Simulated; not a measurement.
**Single-point calculation of LaGe₃Ir**

- system: LaGe₃Ir (I4mm, 5 atoms in the cell)
- method: DFT r2SCAN, scalar-relativistic, plane waves, PAW, no spin polarisation

The structure derives from a Materials Project entry. Figures and captions count atoms from 1; the log counts them from 0 in places.

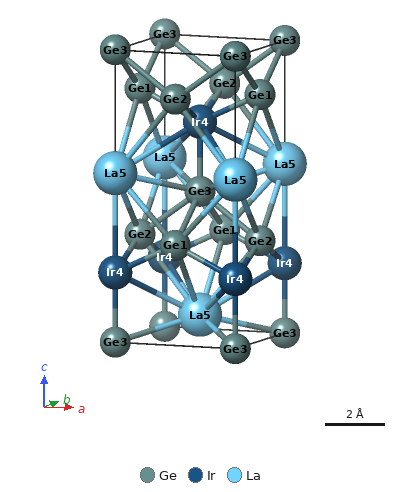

Fig. 1: The structure as given in the input (ball-and-stick view of the cell 2 times as large as that of the calculation, set on its symmetry axes, seen slightly off an axis; atoms are numbered from 1 in the order of the input). An atom can appear more than once, as a periodic image.

### Input file
```yaml
crystal:
  lattice:
    - [-2.23100426, 2.23100426, 5.0685467]
    - [2.23100426, -2.23100426, 5.0685467]
    - [2.23100426, 2.23100426, -5.0685467]
  atoms:
    - { symbol: Ge, position: [0.34262793, 0.84262793, 0.5] }
    - { symbol: Ge, position: [0.84262793, 0.34262793, 0.5] }
    - { symbol: Ge, position: [0.00048547, 0.00048547, 0.0] }
    - { symbol: Ir, position: [0.23877015, 0.23877015, 0.0] }
    - { symbol: La, position: [0.57852601, 0.57852601, 0.0] }
basis:
  ecutwfc: 500
kpoints:
  mp_grid: { grid: [6, 6, 6] }
hamiltonian:
  xc: r2scan
scf:
  occupations: { method: gaussian, width: 0.1 }
output:
  forces: true
  stress: true
  eigenvalues: true
```

Command:
```bash
dft run input.yaml --threads 8 --pin off --max-ram 14336MiB --backend cpu --events-out ev --progress --plain --runs-dir out
```

### Output
```
Engine: dft, aarch64-unknown-linux-gnu
Pseudopotentials: kind: paw
Pseudopotential: Ge, paw, valence charge 14, recommended cutoff 500 eV (meta_gga), Ge.paw
Pseudopotential: Ir, paw, valence charge 17, recommended cutoff 500 eV (meta_gga), Ir.paw
Pseudopotential: La, paw, valence charge 11, recommended cutoff 500 eV (meta_gga), La.paw
Functional definition: r2SCAN
  parameter k0 = 0.174
  parameter k1 = 0.065
  parameter a1 = 4.9479
  exchange = r2scan_x(k0 = k0, k1 = k1, a1 = a1)
  correlation = r2scan_c
Crystal: 5 atoms, lattice volume = 100.912 Å³
Basis set: ecut = 500 eV, 2559 PW (Γ), exchange–correlation on 180×180×180 points (64 copies of the dense FFT grid, shifted against one another)
Bands: 42, of which v1, the nominal top of the filled ones, is band 35 counted from 1 (34 counted from 0)
Symmetry: 8 space group operations
Space group: I4mm (ITA 107), of the structure as read, at distance tolerance 4.7e-5 Å
k-points: 30 of 216 (time reversal used)
Non-local potential: Ge, projectors of the file, l = 0: 2, l = 1: 2, l = 2: 3, l = 3: 1
Non-local potential: Ir, projectors of the file, l = 0: 3, l = 1: 2, l = 2: 2, l = 3: 1
Non-local potential: La, projectors of the file, l = 0: 3, l = 1: 2, l = 2: 2, l = 3: 3
PAW form: soft (Blöchl's): semilocal exchange-correlation on the pseudo side does not see the compensation charge
PAW frozen core: Ge, regenerated for the run's functional (the file was generated under x = pbe(κ = 0.804, μ = 0.2195149727645171), c = pbe(β = 0.06672455060314922))
PAW frozen core: Ir, regenerated for the run's functional (the file was generated under x = pbe(κ = 0.804, μ = 0.2195149727645171), c = pbe(β = 0.06672455060314922))
PAW frozen core: La, regenerated for the run's functional (the file was generated under x = pbe(κ = 0.804, μ = 0.2195149727645171), c = pbe(β = 0.06672455060314922))
PAW one-centre angular grid: Ge, 590 points (default); XC on 160 Gauss nodes
PAW one-centre angular grid: Ir, 590 points (default); XC on 160 Gauss nodes
PAW one-centre angular grid: La, 974 points (default); XC on 160 Gauss nodes
Initial density: superposition of atomic densities (neutral atoms: chi_scale 0, normalization atom), corrected by the library's trained network
Initial wavefunctions: pseudopotential atomic-orbital guess
Functional: x = r2scan, c = r2scan; τ floored in thin density (d = 2e-4 eV/Å³)
SCF iter   1: F=—  HF=-31125.937298 eV  |F-HF|=—  |Δ(HF+E_count)|=         —  Δρ=1.31e-2  dr2=3.59e-1  dr2_τ=8.57e-2  ethr=1.77e-3  ⟨swp⟩=5.3  Hψ=4190  notcnv=0
preconditioner: auto → Resta (q_TF=auto, 2.567 Å⁻¹)  ε∞=3.4  [insulator: Δε(μ)=0.099 eV  Ē_g=18.538 eV  σ=0.100 eV  W_gap=0.52  n_scr=32 (ndim 8)  ℏωp=28.6 eV  f_vac=0.000  D(μ)=1.14/eV (n_scr^D=2)  ε∞_Penn≈3.4]
SCF iter   2: F=—  HF=-31125.976452 eV  |F-HF|=—  |Δ(HF+E_count)|=   3.92e-2  Δρ=7.90e-3  dr2=9.90e-2  dr2_τ=3.59e-2  ethr=5.13e-4  ⟨swp⟩=3.2  Hψ=2288  notcnv=0  defer=64
preconditioner: auto → Kerker (q_TF=auto, 2.567 Å⁻¹)  [metal: Δε(μ)=0.018 eV  Ē_g=18.160 eV  σ=0.100 eV  W_gap=0.10  n_scr=32 (ndim 8)  ℏωp=28.6 eV  f_vac=0.000  D(μ)=1.25/eV (n_scr^D=2)]
SCF iter   3: F=—  HF=-31125.969082 eV  |F-HF|=—  |Δ(HF+E_count)|=   7.37e-3  Δρ=3.14e-3  dr2=1.45e-2  dr2_τ=7.18e-4  ethr=1.41e-4  ⟨swp⟩=2.0  Hψ=1609  notcnv=0  defer=64
SCF iter   4: F=—  HF=-31125.968481 eV  |F-HF|=—  |Δ(HF+E_count)|=   6.01e-4  Δρ=1.20e-3  dr2=1.92e-3  dr2_τ=6.13e-5  ethr=2.08e-5  ⟨swp⟩=2.1  Hψ=2199  notcnv=0  defer=64
SCF iter   5: F=—  HF=-31125.968537 eV  |F-HF|=—  |Δ(HF+E_count)|=   5.63e-5  Δρ=4.51e-4  dr2=2.70e-4  dr2_τ=6.74e-6  ethr=2.75e-6  ⟨swp⟩=2.0  Hψ=2090  notcnv=0  defer=64
SCF iter   6: F=—  HF=-31125.968595 eV  |F-HF|=—  |Δ(HF+E_count)|=   5.74e-5  Δρ=1.48e-4  dr2=5.48e-5  dr2_τ=1.07e-6  ethr=3.85e-7  ⟨swp⟩=2.0  Hψ=2130  notcnv=0  defer=64
SCF iter   7: F=—  HF=-31125.968582 eV  |F-HF|=—  |Δ(HF+E_count)|=   1.29e-5  Δρ=7.58e-5  dr2=1.25e-5  dr2_τ=3.23e-7  ethr=7.82e-8  ⟨swp⟩=2.0  Hψ=1895  notcnv=0  defer=64
SCF iter   8: F=—  HF=-31125.968580 eV  |F-HF|=—  |Δ(HF+E_count)|=   1.41e-6  Δρ=3.60e-5  dr2=3.46e-6  dr2_τ=4.11e-8  ethr=1.79e-8  ⟨swp⟩=2.0  Hψ=1838  notcnv=0  defer=64
SCF iter   9: F=—  HF=-31125.968580 eV  |F-HF|=—  |Δ(HF+E_count)|=   2.51e-7  Δρ=1.19e-5  dr2=3.44e-7  dr2_τ=4.42e-9  ethr=4.94e-9  ⟨swp⟩=2.0  Hψ=1953  notcnv=0  defer=64
SCF iter  10: F=-31125.968580 eV  HF=-31125.968580 eV  |F-HF|=5.24e-9  |Δ(HF+E_count)|=   9.45e-9  Δρ=2.61e-6  dr2=1.08e-8  dr2_τ=2.62e-10  ethr=1.43e-10  ⟨swp⟩=10.9  Hψ=5906  notcnv=0
SCF 1 converged in 10 iterations: F = -31125.968580 eV  dr2 = 1.08e-8
  greatest PAW one-centre occupation: 1.001 electrons in one spin orbital (limit 2), on the Ir atom at site 3 (counted from 0), in its partial waves of l = 1
```

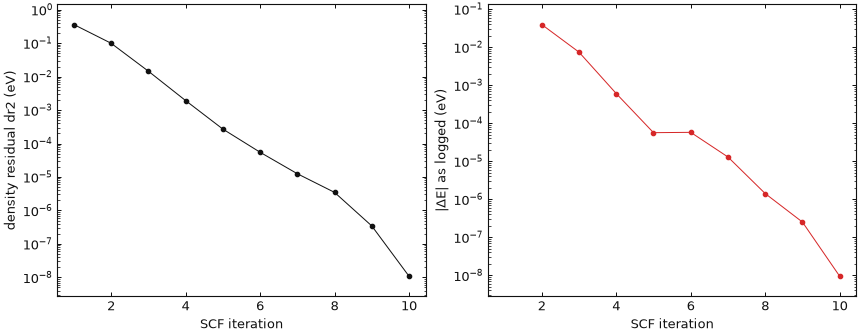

Fig. 2: Convergence of the self-consistent field: density residual dr2 and size of the energy change against the SCF iteration. The residual falls at every step.

```
SCF converged after 10 iterations
Free energy (F): -31125.968580 eV
Harris-Foulkes:  -31125.968580 eV  (|F-HF|=5.24e-9)
Internal energy: -31125.962807 eV  (E = F + TS)
E sigma→0 (E₀):  -31125.965694 eV
Entropy (-TS):   -0.005773 eV (-1.155 meV/atom)
Fermi energy:    13.958478 eV
--- Per-component energies (eV) ---
  E_band       = -558.707399
  E_kinetic    = 1149.788994
  E_local      = -9038.974394  (includes V_loc(G=0)·N_el)
  E_nonlocal   = 1426.965401
  E_hartree    = 3920.292385
  E_xc         = -596.932352
  E_vxc        = -701.080068  (∫ρ·V_xc dr)
  E_paw        = -20788.732748  (= ΣΔE_a)
  E_vpaw       = -1276.854483  (= ΣTr[D̂ρ^β])
  E_aug_tail   = 0.000040  (compensation charges beyond the density's cutoff)
  E_vtau       = 40.862338  (kinetic-family band-sum trace: ∫τ·v_τ [+ j·A + Jᵃ·Aᵃ] dr)
  E_ewald      = -7194.864455
  E_core_change = -3.505678  (= ΣΔE_core)
  E_smearing   = -0.005773  (= −TS)
  E_closure    = -0.000000  (closes the sum)
  Σ components = -31125.968580   (vs F -31125.968580, Δ=0.00e0)
--- Forces (eV/Å), atoms counted from 1 ---
  atom   1  Ge     0.00000000     0.00000000    -0.10771658
  atom   2  Ge    -0.00000000    -0.00000000    -0.10771658
  atom   3  Ge    -0.00000000     0.00000000     0.15633766
  atom   4  Ir    -0.00000000     0.00000000     0.06063485
  atom   5  La     0.00000000    -0.00000000    -0.00155664
  max |Σ_I F_I| component: 1.73e-5 eV/Å
--- Stress (GPa, compression-positive) ---
       -1.246478      -0.000000      -0.000000
       -0.000000      -1.246478      -0.000000
       -0.000000       0.000000      -1.174881
  P = ⅓ Tr σ = -1.2226 GPa (-12.226 kbar)
--- Band table (eV; the first three rows and the last of 30) ---
  k-point 0: bands = ["-80.1866", "-36.5100", "-36.5100", "-36.4741", "-20.1330", "-11.4777", "-11.4592", "-11.4367", "-11.4351", "-11.4351", "-11.3525", "-11.3417", "-11.3239", "-11.3239", "-11.3154", "-11.2213", "-11.2053", "-11.1678", "-11.1586", "-11.1586", "-3.5442", "-3.3865", "-3.3865", "1.2663", "6.1381", "6.1835", "8.8010", "8.8010", "9.6717", "10.6133", "11.0048", "11.1785", "12.4015", "12.4015", "13.8068", "13.8068", "15.3353", "15.4203", "16.0571", "16.0870", "16.0870", "16.2160"]
  k-point 1: bands = ["-80.1866", "-36.5103", "-36.5103", "-36.4739", "-20.1279", "-11.4735", "-11.4460", "-11.4426", "-11.4339", "-11.4331", "-11.3662", "-11.3362", "-11.3319", "-11.3241", "-11.3153", "-11.2210", "-11.2037", "-11.1704", "-11.1591", "-11.1590", "-3.5347", "-3.4576", "-3.4331", "1.7581", "5.5606", "6.1020", "8.3062", "9.0973", "10.0508", "10.6339", "11.0546", "11.3893", "12.1547", "12.5001", "12.8577", "13.5123", "15.6180", "15.8747", "16.0236", "16.0715", "16.0898", "16.2421"]
  k-point 2: bands = ["-80.1866", "-36.5111", "-36.5111", "-36.4735", "-20.1184", "-11.4654", "-11.4544", "-11.4334", "-11.4305", "-11.4202", "-11.3944", "-11.3462", "-11.3239", "-11.3228", "-11.3148", "-11.2200", "-11.1977", "-11.1730", "-11.1626", "-11.1611", "-3.5723", "-3.5256", "-3.4933", "2.9440", "4.7653", "5.6152", "7.9307", "9.4094", "9.7297", "10.1852", "10.8976", "11.6306", "11.8355", "11.9123", "12.3939", "15.3757", "15.6599", "15.9300", "16.0502", "16.0964", "16.1742", "16.2067"]
  k-point 29: bands = ["-80.1866", "-36.5100", "-36.5100", "-36.4741", "-20.1314", "-11.4787", "-11.4589", "-11.4365", "-11.4351", "-11.4351", "-11.3525", "-11.3391", "-11.3238", "-11.3238", "-11.3167", "-11.2215", "-11.2047", "-11.1685", "-11.1584", "-11.1584", "-3.6792", "-3.3940", "-3.3940", "2.1068", "4.7258", "5.9884", "9.2652", "9.2652", "9.2900", "11.0501", "11.3097", "11.3097", "11.6117", "13.7107", "14.8811", "14.8811", "15.1824", "15.5029", "15.9945", "16.0195", "16.1461", "16.1461"]
```

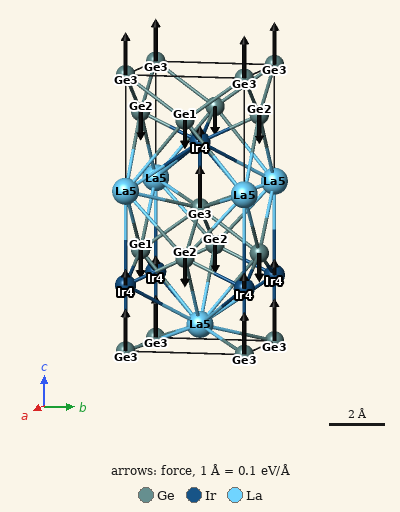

Fig. 3: Forces on the atoms as black arrows (ball-and-stick view of the cell 2 times as large as that of the calculation, set on its symmetry axes, seen slightly off an axis; atoms are numbered from 1 in the order of the input); the smallest are left out. The largest act on Ge3 (0.16 eV/Å); Ge1, Ge2 (0.11 eV/Å); Ir4 (0.06 eV/Å). The geometry is not a stationary point of this energy.

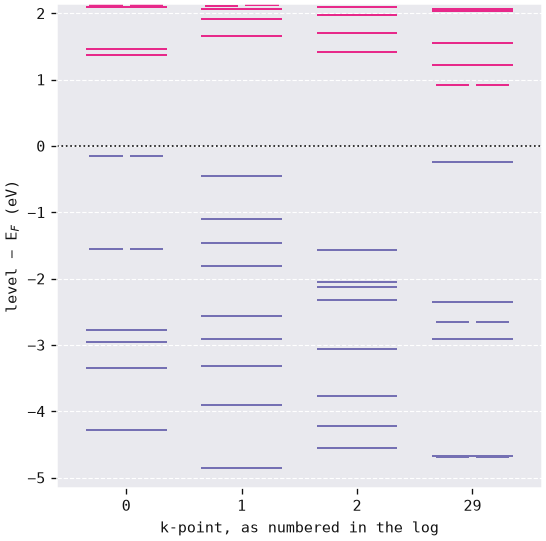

Fig. 4: Kohn–Sham levels near the Fermi level (dotted) at the few k-points that the log prints; levels within 0.02 eV of each other stand side by side. The system is metallic on the full mesh.

### Results in brief

- outcome: converged
- space group (tolerance 0.01 Å): I4mm (107)
- electrons treated: 70
- free energy: −31125.9686 eV
- Fermi energy: 13.958 eV
- gap on the k-point mesh: none (metallic)
- pressure: −1.22 GPa
- largest force (length of the vector): 0.156 eV/Å
- hardware: 8 threads of Arm Neoverse V1, 24 GiB of memory available, shared host
- wall time: 4.8 s (CPU time 35 s)
- peak memory: 0.87 GiB

Spin–orbit coupling is left out, which matters for Ir.
